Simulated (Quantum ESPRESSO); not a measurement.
# S K-edge XANES of Cu3AsS4 (P-43m), part 2 of 3

What does one-electron theory with a core hole give for the S K edge of Cu3AsS4 (P-43m)?

Quantum ESPRESSO 7.5; X-ray absorption near-edge structure, plane-wave PAW PBEsol, one-electron final states by a Lanczos continued fraction.

So far. Step 2 (The field without a hole): The mesh shows no gap, so the system is treated as a metal and the core electron is put at the Fermi level (neutral cell). Step 3 (Spectrum without a core hole, S atom 5): Main maxima below 24 eV (height): 0.5 eV (1.03), 2.7 eV (1.43), 6.2 eV (1.28), 8.2 eV (1.46), 9.2 eV (1.37), 17.2 eV (1.12) and 18.7 eV (1.10). A K edge sees empty p states on the absorber.

### Step 6. The atom with a core hole

Level of this step: all-electron atom with a core hole and its PAW potential, PBEsol, scalar-relativistic (Quantum ESPRESSO).

The frozen core must hold the hole, so the absorber gets a data set of its own.

Input file S.pbesol-nl-kjpaw-1sch.ld1.in:

```
&input
   title='S', zed=16., rel=1, iswitch=3, dft='PBESOL',
   config='1s1 2s2 2p6 3s2 3p5 3d-1'
/
&inputp
   file_pseudopw='S.pbesol-nl-kjpaw-1sch.UPF', author='',
   lpaw=.true.,
   pseudotype=3,
   lloc=2,
   which_augfun='PSQ',
   rmatch_augfun_nc=.true.,
   nlcc=.true.,
   new_core_ps=.true.,
   rcore=1.5,
   tm=.true.,
   zval=7,
   lgipaw_reconstruction=.true., use_paw_as_gipaw=.true.
/
5
3S  1  0  2.00  0.00  1.50  1.70  0.0
3S  1  0  0.00  6.00  1.50  1.70  0.0
3P  2  1  5.00  0.00  1.50  1.70  0.0
3P  2  1  0.00  3.00  1.50  1.70  0.0
3D  3  2  0.00  1.50  1.60  1.60  0.0
```

Command:

```sh
> ld1.x < S.pbesol-nl-kjpaw-1sch.ld1.in > S.pbesol-nl-kjpaw-1sch.ld1.out
```

Output:

```text
     [... banner and references ...]
PAW data will be used for GIPAW calculation
     --------------------------- All-electron run ----------------------------

     S
     scalar relativistic calculation

     atomic number is 16.00
     dft =PBESOL   lsd =0 sic =0 latt =0  beta=0.20 tr2=1.0E-14
     Exchange-correlation= PBESOL
                           (   1   4  10   8   0   0   0)
     mesh =1151 r(mesh) =  99.72449 a.u. xmin = -7.00 dx = 0.01250
     1 Ry =  13.60569312 eV, c = 137.03599908

     n l     nl                  e(Ry)          e(Ha)          e(eV)
     1 0     1S 1( 1.00)      -188.6036       -94.3018     -2566.0827
     2 0     2S 1( 2.00)       -17.7935        -8.8968      -242.0934
     2 1     2P 1( 6.00)       -14.1037        -7.0518      -191.8906
[...]
final scf error:  3.3E-15 reached in  33 iterations

     Etot =    -614.810797 Ry,    -307.405399 Ha,   -8364.927035 eV

     Ekin =     616.341906 Ry,     308.170953 Ha,    8385.758831 eV
     Encl =   -1502.188738 Ry,    -751.094369 Ha,  -20438.318980 eV
     Eh   =     312.673093 Ry,     156.336546 Ha,    4254.134147 eV
     Exc  =     -41.637058 Ry,     -20.818529 Ha,    -566.501032 eV

     normalization and overlap integrals

     s(1S/1S) =  1.000000  <r> =   0.0952  <r2> =    0.0122  r(max) =   0.0625
     s(1S/2S) = -0.001140
     s(1S/3S) = -0.000360
     s(2S/2S) =  1.000000  <r> =   0.4562  <r2> =    0.2472  r(max) =   0.3734
     s(2S/3S) = -0.000194
     s(2P/2P) =  1.000000  <r> =   0.4088  <r2> =    0.2080  r(max) =   0.3019
     s(2P/3P) = -0.000143
     s(3S/3S) =  1.000000  <r> =   1.5701  <r2> =    2.8710  r(max) =   1.3033
     s(3P/3P) =  1.000000  <r> =   1.8378  <r2> =    4.0706  r(max) =   1.4225

[...]
final scf error:  3.3E-15 reached in  33 iterations

     Etot =    -614.810797 Ry,    -307.405399 Ha,   -8364.927035 eV

     Ekin =     616.341906 Ry,     308.170953 Ha,    8385.758831 eV
     Encl =   -1502.188738 Ry,    -751.094369 Ha,  -20438.318980 eV
     Eh   =     312.673093 Ry,     156.336546 Ha,    4254.134147 eV
     Exc  =     -41.637058 Ry,     -20.818529 Ha,    -566.501032 eV

     normalization and overlap integrals

     s(1S/1S) =  1.000000  <r> =   0.0952  <r2> =    0.0122  r(max) =   0.0625
     s(1S/2S) = -0.001140
     s(1S/3S) = -0.000360
     s(2S/2S) =  1.000000  <r> =   0.4562  <r2> =    0.2472  r(max) =   0.3734
     s(2S/3S) = -0.000194
     s(2P/2P) =  1.000000  <r> =   0.4088  <r2> =    0.2080  r(max) =   0.3019
     s(2P/3P) = -0.000143
     s(3S/3S) =  1.000000  <r> =   1.5701  <r2> =    2.8710  r(max) =   1.3033
     s(3P/3P) =  1.000000  <r> =   1.8378  <r2> =    4.0706  r(max) =   1.4225

     ------------------------ End of All-electron run ------------------------

     ---------------------- Testing the pseudopotential ----------------------

     S
     scalar relativistic calculation

     atomic number is 16.00   valence charge is  7.00
     dft = SLA  PW   PSX  PSC   lsd =0 sic =0 latt =0  beta=0.20 tr2=1.0E-14
     mesh =1151 r(mesh) =  99.72449 xmin = -7.00 dx = 0.01250

     n l     nl             e AE (Ry)        e PS (Ry)    De AE-PS (Ry)
     1 0     3S   1( 2.00)       -1.44684       -1.44684        0.00001
     2 1     3P   1( 5.00)       -0.63745       -0.63746        0.00000

     eps = 9.9E-15  iter = 34

     Etot =    -614.810797 Ry,    -307.405399 Ha,   -8364.927035 eV
     Etotps =   -64.585823 Ry,     -32.292912 Ha,    -878.734889 eV

     Ekin =      37.616443 Ry,      18.808221 Ha,     511.797775 eV
     Encl =     -85.873735 Ry,     -42.936867 Ha,   -1168.371683 eV
     Ehrt =      25.308523 Ry,      12.654262 Ha,     344.339998 eV
     Ecxc =     -41.637054 Ry,     -20.818527 Ha,    -566.500979 eV
     (Ecc =      -0.183860 Ry,      -0.091930 Ha,      -2.501540 eV)

     ---------------------- End of pseudopotential test ----------------------
```

Elapsed: 0.9 s, on 1 MPI rank of Intel Xeon 6975P-C (Granite Rapids), shared host; peak memory 0.12 GiB.

Removing the core electron and adding it to the valence shell costs the free atom 2476.3 eV.

### Step 7. Supercell with XCH, S atom 5

The holes are 7.4 Å apart. The excited electron is kept in the cell, where it fills the lowest empty states and screens the hole.

Input file scf.in:

```
&control
   calculation='scf', prefix='x', pseudo_dir='../pp', outdir='tmp', tprnfor=.true.
/
&system
   ibrav=0, nat=16, ntyp=4, nbnd=78
   ecutwfc=45, ecutrho=260
   occupations='smearing', smearing='mv', degauss=0.015
/
&electrons
   conv_thr=1.6e-07, electron_maxstep=120
   mixing_beta=0.5
/
ATOMIC_SPECIES
As 1.0 As.pbesol-n-kjpaw.UPF
Cu 1.0 Cu.pbesol-dn-kjpaw.UPF
S0 1.0 S.pbesol-nl-kjpaw-1sch.UPF
S 1.0 S.pbesol-nl-kjpaw.UPF
CELL_PARAMETERS angstrom
  5.25920823 0.00000000 5.25920823
  0.00000000 5.25920823 5.25920823
  -5.25920823 0.00000000 5.25920823
ATOMIC_POSITIONS crystal
As   0.00000000 0.00000000 0.00000000
As   0.50000000 0.00000000 0.50000000
Cu   0.50000000 0.00000000 0.00000000
Cu   0.00000000 0.00000000 0.50000000
Cu   0.00000000 0.50000000 0.50000000
Cu   0.50000000 0.50000000 0.00000000
Cu   0.00000000 0.50000000 0.00000000
Cu   0.50000000 0.50000000 0.50000000
S0   0.12633884 0.25267768 0.87366116
S    0.62633884 0.25267768 0.37366116
S    0.62098348 0.25267768 0.87366116
S    0.12098348 0.25267768 0.37366116
S    0.12633884 0.74732232 0.37901652
S    0.62633884 0.74732232 0.87901652
S    0.12633884 0.74732232 0.87366116
S    0.62633884 0.74732232 0.37366116
K_POINTS automatic
5 5 5 0 0 0
```

Command:

```sh
> OMP_NUM_THREADS=1 mpirun --oversubscribe --bind-to none -np 4 pw.x -nk 4 -in scf.in > scf.out
```

Output:

```text
     [... banner and references ...]
[banner, memory and clock lines left out]
using ibrav=0 with symmetry is DISCOURAGED, use correct ibrav instead

     G-vector sticks info

     bravais-lattice index     =            0
     lattice parameter (alat)  =      14.0551  a.u.
     unit-cell volume          =    1963.3047 (a.u.)^3
     number of atoms/cell      =           16
     number of atomic types    =            4
     number of electrons       =       125.00
     number of Kohn-Sham states=           78
     kinetic-energy cutoff     =      45.0000  Ry
     charge density cutoff     =     260.0000  Ry
     scf convergence threshold =      1.6E-07
     mixing beta               =       0.5000
     number of iterations used =            8  plain     mixing
     Exchange-correlation= SLA  PW   PSX  PSC
                           (   1   4  10   8   0   0   0)

     celldm(1)=  14.055109  celldm(2)=   0.000000  celldm(3)=   0.000000
     celldm(4)=   0.000000  celldm(5)=   0.000000  celldm(6)=   0.000000

     crystal axes: (cart. coord. in units of alat)
               a(1) = (   0.707107   0.000000   0.707107 )
               a(2) = (   0.000000   0.707107   0.707107 )
               a(3) = (  -0.707107   0.000000   0.707107 )

     reciprocal axes: (cart. coord. in units 2 pi/alat)
               b(1) = (  0.707107 -0.707107  0.707107 )
               b(2) = (  0.000000  1.414214 -0.000000 )
               b(3) = ( -0.707107 -0.707107  0.707107 )

     PseudoPot. #1 for As:     Pseudo is Projector augmented-wave + core cor, Zval =  5.0

     PseudoPot. #2 for Cu:     Pseudo is Projector augmented-wave + core cor, Zval = 11.0

[...]
Davidson diagonalization with overlap
     ethr =  3.31E-10,  avg # of iterations =  3.8

     End of self-consistent calculation

          k = 0.0000 0.0000 0.0000 (  9841 PWs)   bands (ev):

    -9.7126  -8.0305  -7.2721  -6.2039  -6.2039  -6.0197  -5.8458  -5.8458
    -3.6133  -3.2478   0.0704   0.0704   0.2205   1.1153   1.1153   1.3696
     1.9352   1.9352   2.3560   2.3560   2.8268   3.1069   3.1069   3.1972
[...]
6.6034   6.9925   7.0134   7.0134   7.1350   7.4731   7.5069   7.5069
     8.6179   8.7857   8.7857   9.3374   9.5841   9.5841  10.0680  11.1563
    11.1563  11.2934  11.6047  11.6047  12.0073  12.0444

     [... bands of 18 further k-points ...]

     the Fermi energy is     7.4320 ev

!    total energy              =   -2127.93145297 Ry
     total all-electron energy =    -35076.455562 Ry
     estimated scf accuracy    <       0.00000004 Ry
     smearing contrib. (-TS)   =       0.00180892 Ry
     internal energy E=F+TS    =   -2127.93326189 Ry

     The total energy is F=E-TS. E is the sum of the following terms:
     one-electron contribution =    -361.18783182 Ry
     hartree contribution      =     301.58786741 Ry
     xc contribution           =    -329.27166324 Ry
     ewald contribution        =    -557.93253668 Ry
     one-center paw contrib.   =   -1181.12909756 Ry

     convergence has been achieved in  11 iterations

     Forces acting on atoms (cartesian axes, Ry/au):

     atom    1 type  1   force =    -0.05517425   -0.05517425   -0.05517425
     atom    2 type  1   force =     0.00291572    0.00291572    0.00291572
     atom    3 type  2   force =     0.01620146   -0.01565380    0.01620146
[...]
atom   15 type  4   force =     0.01005773   -0.01158247   -0.01158247
     atom   16 type  4   force =     0.00589358   -0.00746209   -0.00746209

     Total force =     0.149402     Total SCF correction =     0.000467

     XML data file, charge density, pseudopotentials, collected wavefunctions
```

The job ended after 96 s (4 MPI ranks; peak memory 0.37 GiB; 6.4 min of CPU time).

Energy with the hole: -477239.490 eV, cores included.

### Step 8. Spectrum with XCH, S atom 5

The Lanczos recursion gives the spectrum without computing empty bands; each polarisation needs a run of its own on the full k mesh. xe0 is set between filled and empty states, and states below it are cut, here at the Fermi level, which holds the excited electron. The file of filecore holds the core orbital, taken from the hole-free data set.

Input file xspectra.in:

```
&input_xspectra
   calculation='xanes_dipole', edge='K'
   prefix='x', outdir='tmp', xiabs=3, xe0=7.432
   xonly_plot=.false., x_save_file='xanes.sav'
   xniter=3000, xcheck_conv=20, xerror=0.005
   xcoordcrys=.false., xepsilon(1)=1, xepsilon(2)=0, xepsilon(3)=0
/
&plot
   xnepoint=413, xemin=-10, xemax=45, terminator=.true., cut_occ_states=.true.
   xgamma=0.4
/
&pseudos
   filecore='../S.wfc'
/
&cut_occ
   cut_desmooth=0.1, cut_stepl=0.05, cut_stepu=0.05, cut_ierror=1e-5
/
6 6 6 0 0 0
```

Command:

```sh
> OMP_NUM_THREADS=1 mpirun --oversubscribe --bind-to none -np 4 xspectra.x -nk 4 -in xspectra.in > xspectra.out
```

Output:

```text
     [... banner and references ...]
Reading input_file

     calculation: xanes_dipole

     xepsilon  [cartesian coordinates]:   1.000000   0.000000   0.000000

     xonly_plot: FALSE
        => complete calculation: Lanczos + spectrum plot

     filecore (core-wavefunction file): ../S.wfc

     main plot parameters:
        cut_occ_states: TRUE
        gamma_mode:  constant
        -> using xgamma [eV]:  0.40
        xemin [eV]: -10.00
        xemax [eV]:  45.00
        xnepoint:  413
        xe0 [eV]:   7.432000 (energy zero read in input file)

     WARNING: variable ef_r is obsolete

                      Reading SCF save directory: x.save

     tmp/x.save/

     Exchange-correlation= PBESOL
                           (   1   4  10   8   0   0   0)

     G-vector sticks info

                           Getting the Fermi energy

     From SCF save directory:
        ehomo [eV]:    7.7513 (highest occupied level)
        elumo [eV]:    7.8512 (lowest occupied level)
        ef    [eV]:    7.7513

     -> ef (in eV) will be written in x_save_file

                           Energy zero of the spectrum

     -> ef will NOT be used as energy zero of the spectrum
       (because xe0 read in input file)

     G-vector sticks info

     bravais-lattice index     =            0
     lattice parameter (alat)  =      14.0551  a.u.
     unit-cell volume          =    1963.3047 (a.u.)^3
     number of atoms/cell      =           16
     number of atomic types    =            4
     number of electrons       =       125.00
     number of Kohn-Sham states=           78
     kinetic-energy cutoff     =      45.0000  Ry
     charge density cutoff     =     260.0000  Ry
     Exchange-correlation= PBESOL
                           (   1   4  10   8   0   0   0)

     celldm(1)=  14.055109  celldm(2)=   0.000000  celldm(3)=   0.000000
     celldm(4)=   0.000000  celldm(5)=   0.000000  celldm(6)=   0.000000

     crystal axes: (cart. coord. in units of alat)
               a(1) = (   0.707107   0.000000   0.707107 )
               a(2) = (   0.000000   0.707107   0.707107 )
               a(3) = (  -0.707107   0.000000   0.707107 )

     reciprocal axes: (cart. coord. in units 2 pi/alat)
               b(1) = (  0.707107 -0.707107  0.707107 )
               b(2) = (  0.000000  1.414214 -0.000000 )
               b(3) = ( -0.707107 -0.707107  0.707107 )

     PseudoPot. #1 for As:     Pseudo is Projector augmented-wave + core cor, Zval =  5.0

     PseudoPot. #2 for Cu:     Pseudo is Projector augmented-wave + core cor, Zval = 11.0

     ../pp/S.pbesol-nl-kjpaw-1sch.UPF
     Pseudo is Projector augmented-wave + core cor, Zval =  7.0
     Shape of augmentation charge: PSQ
     Using radial grid of 1151 points,  4 beta functions with:
                l(1) =   0
                l(2) =   0
                l(3) =   1
                l(4) =   1
     Q(r) pseudized with 0 coefficients

     ../pp/S.pbesol-nl-kjpaw.UPF
     Pseudo is Projector augmented-wave + core cor, Zval =  6.0
     Shape of augmentation charge: PSQ
     Using radial grid of 1151 points,  4 beta functions with:
                l(1) =   0
                l(2) =   0
                l(3) =   1
                l(4) =   1
     Q(r) pseudized with 0 coefficients

     atomic species   valence    mass     pseudopotential
     As                5.00     1.00000     As( 1.00)
     Cu               11.00     1.00000     Cu( 1.00)
     S0                7.00     1.00000     S ( 1.00)
     S                 6.00     1.00000     S ( 1.00)

      6 Sym. Ops. (no inversion) found

   Cartesian axes

     site n.     atom                  positions (alat units)
         1        As     tau(   1) = (   0.0000000   0.0000000   0.0000000  )
         2        As     tau(   2) = (   0.0000000   0.0000000   0.7071068  )
         3        Cu     tau(   3) = (   0.3535534   0.0000000   0.3535534  )
         4        Cu     tau(   4) = (  -0.3535534   0.0000000   0.3535534  )
         5        Cu     tau(   5) = (  -0.3535534   0.3535534   0.7071068  )
[...]
13        S      tau(  13) = (  -0.1786701   0.5284367   0.8857769  )
        14        S      tau(  14) = (  -0.1786701   0.5284367   1.5928837  )
        15        S      tau(  15) = (  -0.5284367   0.5284367   1.2355435  )
        16        S      tau(  16) = (   0.1786701   0.5284367   1.2355435  )

     number of k points=   216  Marzari-Vanderbilt smearing, width (Ry)=  0.0150

     Number of k-points >= 100: set verbosity='high' to print them.

     Dense  grid:   138863 G-vectors     FFT dimensions: (  75,  75,  75)

     Smooth grid:    79915 G-vectors     FFT dimensions: (  64,  64,  64)

     The potential is recalculated from file :
     tmp/x.save/charge-density

     Starting wfcs are   94 atomic wfcs
     Checking if some PAW data can be deallocated...

               Reading core wavefunction file for the absorbing atom

     ../S.wfc successfully read

                              Attributing the PAW radii
                     for the absorbing atom [units: Bohr radius]

        PAW proj 1: r_paw(l= 0)= 2.55  (1.5*r_cut)
        PAW proj 2: r_paw(l= 0)= 2.55  (1.5*r_cut)
        PAW proj 3: r_paw(l= 1)= 2.55  (1.5*r_cut)
        PAW proj 4: r_paw(l= 1)= 2.55  (1.5*r_cut)

        NB: The calculation will not necessary use all these r_paw values.
            - For a edge in the electric-dipole approximation,
              only the r_paw(l=1) values are used.
            - For a K edge in the electric-quadrupole approximation,
              only the r_paw(l=2) values are used.

            - For a L2 or L3 edge in the electric-quadrupole approximation,

              all projectors (s, p and d) are used.

                          Starting XANES calculation
                     in the electric dipole approximation

     Method of calculation based on the Lanczos recursion algorithm
        - STEP 1: Construction of a kpoint-dependent Lanczos basis,
          in which the Hamiltonian is tridiagonal (each 'iter'
          corresponds to the calculation of one more Lanczos vector)
        - STEP 2: Calculation of the cross-section as a continued fraction
          averaged over the k-points.

     ... Begin STEP 1 ...

        Radial transition matrix element(s) used in the calculation of the
        initial vector of the Lanczos basis (|tilde{phi}_abs> normalized)
        | For PAW proj. (l=1) #1: radial matrix element =   0.019920229
        | For PAW proj. (l=1) #2: radial matrix element =   0.028227733

NB: the    54 k-point are not all listed below because npool=  4
        |-------------------------------------------------------------
        ! k-point #     1:  ( 0.0000,  0.0000,  0.0000),  0.0093,   1
        |-------------------------------------------------------------
 okvan= T
        |   Norm of the initial Lanczos vector: 0.18783274E-01
        |   Estimated error at iter     20:   1.00574819
        |   Estimated error at iter     40:   0.34741297
        |   Estimated error at iter     60:   0.27598355
        |   Estimated error at iter     80:   0.13213041
        |   Estimated error at iter    100:   0.15891422
[...]
!   => CONVERGED at iter    400 with error=  0.00452477
        |-------------------------------------------------------------
        ! k-point #     2:  (-0.1179, -0.1179,  0.1179),  0.0093,   1
        |-------------------------------------------------------------
 okvan= T
        |   Norm of the initial Lanczos vector: 0.18785397E-01
[...]
!   => CONVERGED at iter    420 with error=  0.00489723
        |-------------------------------------------------------------
     [... 51 further k-points ...]
        ! k-point #    54:  (-0.4714, -0.2357,  0.7071),  0.0093,   1
        |-------------------------------------------------------------
 okvan= T
        |   Norm of the initial Lanczos vector: 0.18785804E-01
[...]
|   Estimated error at iter    340:   0.01057743
        |   Estimated error at iter    360:   0.00787151
        |   Estimated error at iter    380:   0.00794604
        !   => CONVERGED at iter    400 with error=  0.00383996

     Results of STEP 1 successfully written in x_save_file
     x_save_file name:
     ->  xanes.sav
     x_save_file version:  2

     ... End STEP 1 ...

     ... Begin STEP 2 ...

     The spectrum is calculated using the following parameters:
        xe0 [eV]:    7.4320
        the occupied states are elimintate from the spectrum
        xemin [eV]: -10.00
        xemax [eV]:  45.00
        xnepoint:  413
        constant broadening parameter [eV]:    0.400
        Core level energy [eV]:  -2472.
         (from electron binding energy of neutral atoms in X-ray data booklet)

     Cross-section successfully written in xanes.dat

     ... End STEP 2 ...

                                END JOB XSpectra
```

Elapsed: 4 min, on 4 MPI ranks; peak memory 0.22 GiB.

The S K spectrum, S atom 5, excited-electron core hole (neutral cell) (energy from the energy zero of the input (xe0, at the border of filled and empty states); intensity scaled to a mean of 1 over the first 20 eV; the points at xe0, where the cut of filled states can leave a spike, are interpolated):

```csv
E (eV),intensity
-2.0,0.07
-0.5,0.33
1.0,0.48
2.5,1.01
4.0,0.91
5.5,1.42
7.0,1.41
8.5,1.23
10.0,0.82
11.5,0.73
13.0,0.74
14.5,1.05
16.0,1.07
17.5,1.13
19.0,0.89
20.5,0.81
22.0,0.77
23.5,0.76
25.0,0.82
26.5,0.78
28.0,0.92
29.5,1.12
31.0,1.27
```

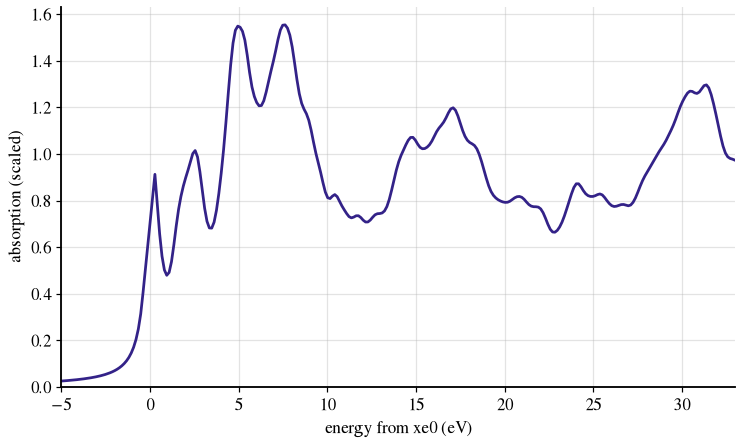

The S K edge, S atom 5, excited-electron core hole (neutral cell): main maxima at 5.0, 7.6 and 17.1 eV.

Main maxima below 24 eV (height): 0.3 eV (0.91), 2.5 eV (1.01), 5.0 eV (1.55), 7.6 eV (1.55), 14.8 eV (1.07) and 17.1 eV (1.20). 

The total-energy difference is 2479.22 eV. One term is added: -16.94 eV, since the hole is spin-paired here and a spin-polarised one costs that much less in the free atom (computed apart). The photon energy is then 2462.28 eV. The functional leaves an error in such absolute values: in the free atom PBEsol prices this hole 4.4 eV below PBE (computed apart), and PBE is itself good to a few eV.

(Part 2 of 3 ends here.)

[Banner, clock and machine lines of the logs are left out without a mark of their own.]

[Logs are printed without paths, hosts, clocks, repeated set-up lines and the standing remarks that a program may print on its own settings, such as how far it seeks lower states.]

[Hosts, paths, dates, database ids (printed as entryN), source tags and the programs' standing remarks are cut or masked in the printed files.]

[Lists of maxima count a maximum above −3 eV only where it reaches 4 % of the highest in the window and stands out from its surroundings by 2 % of it (1.5 % where it reaches 55 %); shoulders and weaker maxima are passed over, and of the rest the first, up to two pre-edge ones and the few strongest are named.]
